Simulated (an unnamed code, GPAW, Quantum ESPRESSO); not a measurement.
# Bands by layer and vacuum level of monolayer ZrSeS, part 8 of 9

How far below the vacuum do the levels of monolayer ZrSeS lie, and where along the normal do they sit?

unnamed code, Quantum ESPRESSO 7.5 and GPAW 26.7.0; DFT, LDA, plane-wave PAW, default files, scalar-relativistic (the session's first sound run).

So far. Step 2 (The crystal that the slab is cut from): At this lattice the functional leaves a pressure of -4.4 GPa, which narrows the bands against the functional's own equilibrium. Step 4 (Bands by layer): The largest force component on a free atom is 0.107 eV/Å. The relaxation held a dispersion term that this run leaves out, so the two needn't agree; the term doesn't enter the levels.

### 10. GPAW, plane waves

This step: DFT, LDA, PAW datasets of GPAW, plane waves, scalar-relativistic (GPAW 26.7.0).

GPAW, with its own PAW datasets and plane waves, is a further check on the main run's cell.

Contents of run.py:

```python
import json
import numpy as np
from ase import Atoms
from ase.parallel import paropen
from gpaw import GPAW, PW, FermiDirac, Mixer, MixerDif, setup_paths

atoms = Atoms(['S', 'Zr', 'Se'],
              cell=[[3.750024, 0.0, 0.0], [-1.875012, 3.247616, 0.0], [0.0, 0.0, 17.997288]],
              scaled_positions=[[0.333333, 0.666667, 0.580424], [0.0, -0.0, 0.50668], [0.666667, 0.333333, 0.419396]],
              pbc=(True, True, False))
params = dict(mode=PW(420),
              xc='LDA',
              kpts={'size': (12, 12, 1), 'gamma': True},
              occupations=FermiDirac(0.02),
              nbands=-8,
              maxiter=200,
              txt='gs.txt',
              mixer=Mixer(0.05, 8, 80),
              poissonsolver={'dipolelayer': 'xy'})
atoms.calc = calc = GPAW(**params)
atoms.get_potential_energy()
ef = calc.get_fermi_level()
nk, ns = len(calc.get_ibz_k_points()), calc.get_number_of_spins()
out = dict(free=atoms.get_potential_energy(force_consistent=True), ef=ef, nel=calc.get_number_of_electrons(), cell=atoms.cell[:], frac=atoms.get_scaled_positions(wrap=False),
           eig=[[calc.get_eigenvalues(k, s) for k in range(nk)] for s in range(ns)], forces=atoms.get_forces(apply_constraint=False))
out['v'] = calc.get_electrostatic_potential().mean(axis=(0, 1))
out['site_potential'] = calc.get_atomic_electrostatic_potentials()
dos = calc.dos(shift_fermi_level=False)
e = ef + np.arange(-30, 12, 0.05)
out['e'], out['dos'] = e - ef, dos.raw_dos(e, width=0.12)
kpts = [[0.333333, 0.333333, 0.0], [0.316667, 0.316667, 0.0], [0.3, 0.3, 0.0], [0.283333, 0.283333, 0.0], ..., [0.35, 0.3, 0.0]]  # list cut here
bands = calc.fixed_density(kpts=kpts, symmetry='off', txt='bands.txt', convergence={'bands': -2})
out['band_e'] = [[bands.get_eigenvalues(k, s) for k in range(len(kpts))] for s in range(ns)]
bands.write('bands.gpw', mode='all')
with paropen('out.json', 'w') as f:
    json.dump(out, f, default=lambda a: a.tolist())
```

The run is started by

```sh
OMP_NUM_THREADS=1 mpirun -n 4 gpaw python run.py > run.log
```

Numbers of over 12 decimals in the logs are rounded to 6 here.

Output:

```text
__  _  _
 | _ |_)|_||  |
 |__||  | ||/\| - 26.7.0

units:  Angstrom and eV
cores:  4
OpenMP: True

Versions:

Paths:

Git-hashes:

OMP_NUM_THREADS: 1

Environment variables:
  GPAW_CPUPY:          False
  GPAW_DEBUG:          False
  GPAW_MPI_BACKEND:    cgpaw
  GPAW_MPI_OPTIONS:    None
  GPAW_NO_C_EXTENSION: False
  GPAW_NO_GPU_MPI:     False
  GPAW_TRACE:          False
  GPAW_USE_GPUS:       False

Input parameters:
  mode=PW(ecut=420.0),
  kpts=MonkhorstPack(size=(12, 12, 1), gamma=True),
  maxiter=200,
  mixer=Pulay(name='pulay', nmaxold=8, beta=0.05, weight=80, sigma=0.015, g_ss=None),
  nbands=-8,
  occupations=Occupations(name='fermi-dirac', width=0.02, fixmagmom=False),
  poissonsolver=PoissonSolver(dipolelayer='xy'),
  xc=XC(name='LDA')

Diagonalizing LCAO Hamiltonian
Converting LCAO to pw mode

        S

       Zr
            Se

Atoms  # Å, Bohr magnetons
|   | symbol |         x |        y |         z |    initial magnetic moments |
|---|--------|-----------|----------|-----------|-----------------------------|
| 0 |      S | -0.000002 | 2.165078 | 10.446058 | ( 0.0000,  0.0000,  0.0000) |
| 1 |     Zr |  0.000000 | 0.000000 |  9.118866 | ( 0.0000,  0.0000,  0.0000) |
| 2 |     Se |  1.875014 | 1.082538 |  7.547991 | ( 0.0000,  0.0000,  0.0000) |

Unit cell  # Å
| periodic |         x |        y |         z |   lengths |     angles |
|----------|-----------|----------|-----------|-----------|------------|
|      yes |  3.750024 | 0.000000 |  0.000000 |  3.750024 |  90.000000 |
|      yes | -1.875012 | 3.247616 |  0.000000 |  3.750024 |  90.000000 |
|       no |  0.000000 | 0.000000 | 17.997288 | 17.997288 | 120.000000 |

Number of symmetries: 1
Symmetry operations  # r_c * U_cc + t_c -> r_c
|   | kind |            matrix            |
|---|------|------------------------------|
| 0 |  E   |  1, 0, 0,  0, 1, 0,  0, 0, 1 |

BZ-sampling:
  Number of BZ points: 144
  Number of IBZ points: 74

  Monkhorst-Pack size: [12, 12, 1]
  Monkhorst-Pack shift: [0.041667, 0.041667, 0.0]

K-points  # in reciprocal-cell coordinates
|     |                                coordinates |     weight |
|-----|--------------------------------------------|------------|
|   0 | ( -0.00000000,  -0.00000000,   0.00000000) | 0.00694444 |
|   1 | ( -0.00000000,   0.08333333,   0.00000000) | 0.01388889 |
|   2 | ( -0.00000000,   0.16666667,   0.00000000) | 0.01388889 |
|   3 | ( -0.00000000,   0.25000000,   0.00000000) | 0.01388889 |
|   4 | ( -0.00000000,   0.33333333,   0.00000000) | 0.01388889 |
|   5 | ( -0.00000000,   0.41666667,   0.00000000) | 0.01388889 |
|   6 | ( -0.00000000,   0.50000000,   0.00000000) | 0.00694444 |
|   7 | (  0.08333333,  -0.41666667,   0.00000000) | 0.01388889 |
|   8 | (  0.08333333,  -0.33333333,   0.00000000) | 0.01388889 |
|   9 | (  0.08333333,  -0.25000000,   0.00000000) | 0.01388889 |
| ... |                                            |            |
|  73 | (  0.50000000,   0.50000000,   0.00000000) | 0.00694444 |

Plane wave coefficients: 4309
Cutoff: 420.0 eV

Spin-components: 1 (collinear spins)
Bands:           20
Projectors:      16
Spin-degeneracy: 2
Datatype:        complex128

  Storage: CPU
  Wave functions: 102_037_120 bytes (25_509_280 per core)
  Projectors: 142_851_968 bytes (35_712_992 per core)

Parallelization:
  kpt:    4
  domain: 1
  band:   1

Density:
  Valence electrons: 24.0
  Components: 1
  Grid points: [18 18 90]
  Charge: 0.0  # |e|

Potential:
  Grid points: [18 18 90]

species:
  S:
    name:    Sulfur
    Z:       16.0
    valence: 6
    core:    10
    charge:  0.0  # [|e|]
    file:    S.LDA.gz
    compensation charges:
      type: gauss
      rc: 0.24  # [Å]
      lmax: 2
    cutoffs:
      filter: 1.77  # [Å]
      core: 1.66  # [Å]
    projectors
    | kind |    occ | energy [eV] | rcut [Å] |
    |------|--------|-------------|----------|
    |   3s |  2.000 |     -17.278 |    0.974 |
    |   3p |  4.000 |      -7.106 |    0.979 |
    |    s |        |       9.933 |    0.974 |
    |    p |        |      20.105 |    0.979 |
    |    d |        |       0.000 |    0.900 |

    Using partial waves for S as LCAO basis

  Zr:
    name:    Zirconium
    Z:       40.0
    valence: 12
    core:    28
    charge:  0.0  # [|e|]
    file:    Zr.LDA.gz
    compensation charges:
      type: gauss
      rc: 0.40  # [Å]
      lmax: 2
    cutoffs:
      filter: 2.39  # [Å]
      core: 1.59  # [Å]
    projectors
    | kind |    occ | energy [eV] | rcut [Å] |
    |------|--------|-------------|----------|
    |   4s |  2.000 |     -54.491 |    1.323 |
    |   5s |  2.000 |      -4.587 |    1.323 |
    |   4p |  6.000 |     -32.510 |    1.334 |
    |   5p |  0.000 |      -1.548 |    1.334 |
    |   4d |  2.000 |      -3.736 |    1.244 |
    |    d |        |      23.475 |    1.244 |

    Using partial waves for Zr as LCAO basis

  Se:
    name:    Selenium
    Z:       34.0
    valence: 6
    core:    28
    charge:  0.0  # [|e|]
    file:    Se.LDA.gz
    compensation charges:
      type: gauss
      rc: 0.27  # [Å]
      lmax: 2
    cutoffs:
      filter: 1.77  # [Å]
      core: 2.67  # [Å]
    projectors
    | kind |    occ | energy [eV] | rcut [Å] |
    |------|--------|-------------|----------|
    |   4s |  2.000 |     -17.472 |    0.847 |
    |   4p |  4.000 |      -6.656 |    1.005 |
    |    s |        |       9.739 |    0.847 |
    |    p |        |      20.555 |    1.005 |
    |    d |        |       0.000 |    0.847 |

    Using partial waves for Se as LCAO basis

Reference energy: -174628.320279  # eV

eigensolver:
  PPCG
  Converge bands: occupied
  niter=2

density mixing:
  Pulay-Mixer
  Linear mixing parameters: 0.05
  Old densities: 8
  Fourier metric: weight=80, sigma=0.015

occupation numbers:
  Fermi-Dirac:
    width: 0.0200  # eV

<gpaw.new.pw.poisson.DipoleLayerPWPoissonSolver object at 0xc68afa6cc20>
xc functional:
  name: None

convergence criteria:
- Maximum [total energy] change in last 3 cyles: 0.0005 eV / valence electron
- Maximum integral of absolute [dens]ity change: 0.0001 electrons / valence electron
- Maximum integral of absolute [eigenst]ate change: 4e-08 eV^2 / valence electron
maximum number of iterations: 200

SCF iterations
|iter     |      energy | eigst |  dens |
|---------|-------------|-------|-------|
|iter:   1|  -21.850507 | +0.16 |       |
|iter:   2|  -21.719877 | -1.50 | -1.06 |
|iter:   3|  -21.260055 | -1.32 | -1.11 |
|iter:   4|  -21.234789 | -2.59 | -1.41 |
|iter:   5|  -21.210350 | -2.40 | -1.49 |
|iter:   6|  -21.207102 | -3.39 | -1.72 |
|iter:   7|  -21.205894c| -4.15 | -1.94 |
|iter:   8|  -21.204725c| -3.70 | -2.26 |
|iter:   9|  -21.204750c| -4.43 | -2.96 |
|iter:  10|  -21.204680c| -4.97 | -3.12 |
|iter:  11|  -21.204681c| -5.91 | -3.57 |
|iter:  12|  -21.204679c| -6.30 | -3.67 |
|iter:  13|  -21.204679c| -7.44c| -4.26c|

Converged in 13 steps
Energy contributions relative to reference atoms: (reference = -174628.320279)

Energy contributions:
  Kinetic:          20.408329
  Coulomb:         -23.212527
  Zero:              0.207225
  External:          0.000000
  Xc:              -18.607706
  Entropy:          -0.000000
  Spinorbit:         0.000000
  ----------------------------
  Free energy:     -21.204679
  Extrapolated:    -21.204679

dipole moment: (-6.371227, -12.147906, 0.007508)  # |e|*Ang

Fermi level: -1.950
Eigenvalues  # (at kpt = [-0.000, -0.000, 0.000])
| band index |      eig [eV] | occ [0-2] |
|------------|---------------|-----------|
|          0 |       -51.437 |     2.000 |
|        ... |               |           |
|          4 |       -15.246 |     2.000 |
|          5 |       -14.100 |     2.000 |
|          6 |        -6.392 |     2.000 |
|          7 |        -5.414 |     2.000 |
|          8 |        -5.414 |     2.000 |
|          9 |        -3.411 |     2.000 |
|         10 |        -2.409 |     2.000 |
|         11 |        -2.409 |     2.000 |
|         12 |        -1.202 |     0.000 |
|         13 |        -1.202 |     0.000 |
|         14 |        -0.180 |     0.000 |
|         15 |         2.477 |     0.000 |
|         16 |         2.652 |     0.000 |
|         17 |         2.652 |     0.000 |
|         18 |         3.168 |     0.000 |
|         19 |         3.450 |     0.000 |

Gap: 0.856 eV
Transition (v -> c):
  (s=0, k=0, n=11, [-0.00, -0.00, 0.00]) -> (s=0, k=6, n=12, [-0.00, 0.50, 0.00])
Direct/indirect transitions are different
Direct gap: 1.207 eV
Transition at: (s=0, k=0, n=11, [-0.00, -0.00, 0.00])
vacuum-level: 3.725  # V
Workfunctions: 5.619, 5.730 eV (top, bottom)

Forces  # eV/Ang
|        x |        y |        z |
|----------|----------|----------|
|  0.00001 | -0.00002 |  0.03018 |  # S    0
| -0.00000 | -0.00001 |  0.04956 |  # Zr   1
| -0.00001 |  0.00002 | -0.07302 |  # Se   2

```

This step gave:

```
free energy                                                         : -21.20 eV
Fermi energy                                                        : -1.950 eV
gap on the k-mesh                                                   : 0.8558 eV
ionisation potential, upper face                                    : 6.078 eV
upper vacuum level less the lowest empty level (Kohn–Sham affinity) : 5.222 eV
ionisation potential, lower face                                    : 6.189 eV
```

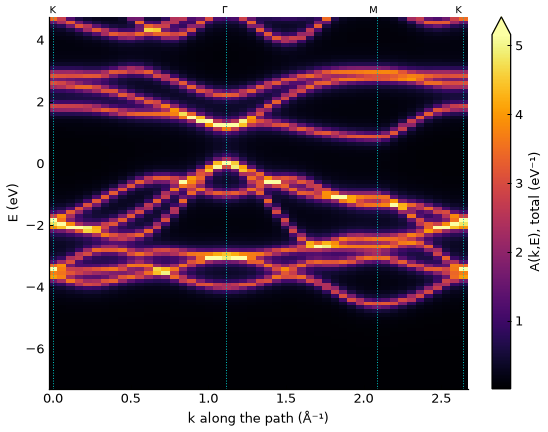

A(k,E), total over k along the path and E. Zero: valence-band maximum.

Peaks of A(k,E) at the labelled points: for each region the eleven nearest the zero at most, each over 6 % of that point's highest, and the highest may be left out; weight and spread sum the levels within three half widths or 0.3 eV, so near peaks share levels. Peaks of the spectral function, the first 40 of 88 rows:

```csv
point,weight on,E (eV),A (1/eV),weight near the peak,rms spread of levels (eV)
K,total,-3.66,4.134,3,0.124
K,total,-3.42,6.111,3,0.124
K,total,-2.02,4.673,3,0.101
K,total,-1.86,6.248,3,0.101
K,total,1.82,3.284,1,0
K,total,2.56,3.508,1,0
K,total,2.88,3.501,1,0
K,total,4.68,3.478,1,0
K,top,-3.66,2.19,1.085,0.114
K,top,-3.46,1.811,1.085,0.114
K,top,-2.04,1.726,0.82,0.116
K,top,-1.82,1.286,0.82,0.116
K,top,1.82,0.584,0.179,0
K,top,2.56,0.433,0.119,0
K,top,2.88,0.54,0.157,0
K,top,4.7,0.367,0.083,0
K,middle,-3.66,0.471,0.434,0.119
K,middle,-3.4,1.009,0.434,0.119
K,middle,-1.88,1.329,0.565,0.084
K,middle,1.82,1.602,0.49,0
K,middle,2.56,1.639,0.47,0
K,middle,2.88,1.555,0.443,0
K,middle,4.68,1.295,0.38,0
K,bottom,-3.4,2.055,0.717,0.042
K,bottom,-1.84,2.761,1.067,0.07
K,bottom,1.82,0.219,0.063,0
K,bottom,2.56,0.507,0.143,0
K,bottom,2.88,0.57,0.165,0
K,bottom,4.68,0.93,0.283,0
Γ,total,-3.98,3.26,1,0
Γ,total,-3,6.41,2,0
Γ,total,-1,3.284,1,0
Γ,total,0,6.46,2,0
Γ,total,1.2,6.422,2,0
Γ,total,2.22,3.248,1,0
Γ,top,-3.98,1.065,0.326,0
Γ,top,-3,2.506,0.783,0
Γ,top,-1,0.845,0.256,0
Γ,top,0,1.837,0.57,0
Γ,top,1.2,1.171,0.361,0
```

From the valence-band maximum. Planar mean, electrostatic potential against z:

```csv
z (Å),"planar mean, electrostatic potential (eV)"
0,6.13
2,6.19
4,6.19
6,5.79
8,-6.81
10,-7.53
12,5.79
14,6.08
16,6.08
```

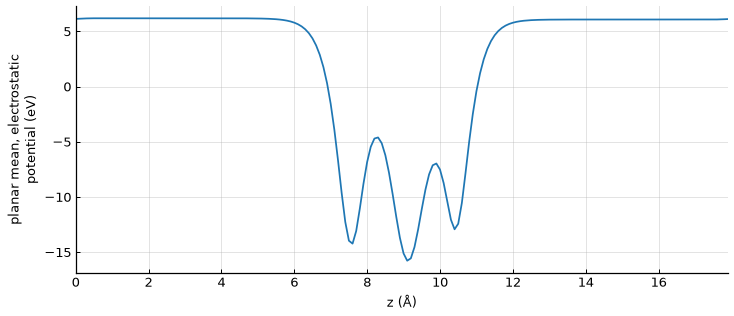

Planar mean, electrostatic potential, plotted against z.

The DOS has structure finer than the step of the table below, so its rows give means over 1 eV, whole bins alone (the curve runs from -14.1 to 5.21 eV). Peaks (eV: height): -11.7: 8.17, -3.3: 5.34, -2.8: 5.3, -1.3: 4.56, 1.5: 3.27, 2.9: 6.75, 4.6: 3.57.

Table of DOS by E, zero at the valence-band maximum; means over each step:

```csv
E (eV),DOS (states/eV/cell)
-13,0.272
-12,3.58
-11,0.151
-10,0
-9,0
-8,0
-7,0
-6,0
-5,0.0840
-4,2.05
-3,4.11
-2,2.49
-1,2.94
0,0.317
1,1.34
2,1.87
3,2.78
4,1.17
```

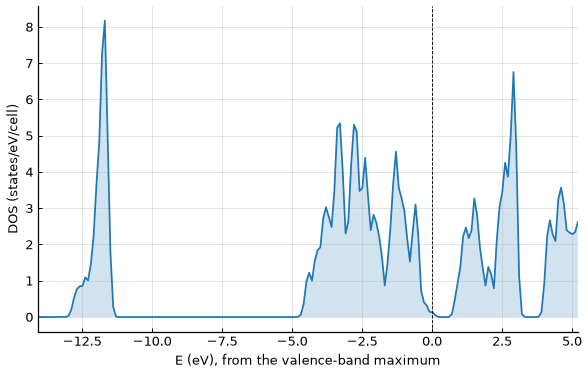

DOS against E.

Levels are drawn here with a half width of 0.1 eV, so heights of A(k,E) don't compare between steps with other widths.

(Part 8 of 9 ends here.)

[Logs are printed without paths, hosts, clocks, repeated set-up lines and the standing remarks that a program may print on its own settings, such as how far it seeks lower states.]

[Hosts, paths, dates, database ids (printed as entryN), source tags and the programs' standing remarks are cut or masked in the printed files.]

[Maps of the electrostatic potential energy from the unnamed code leave out the sawtooth potential of an applied field or a dipole correction, so their vacuum need not be flat; work functions include it.]
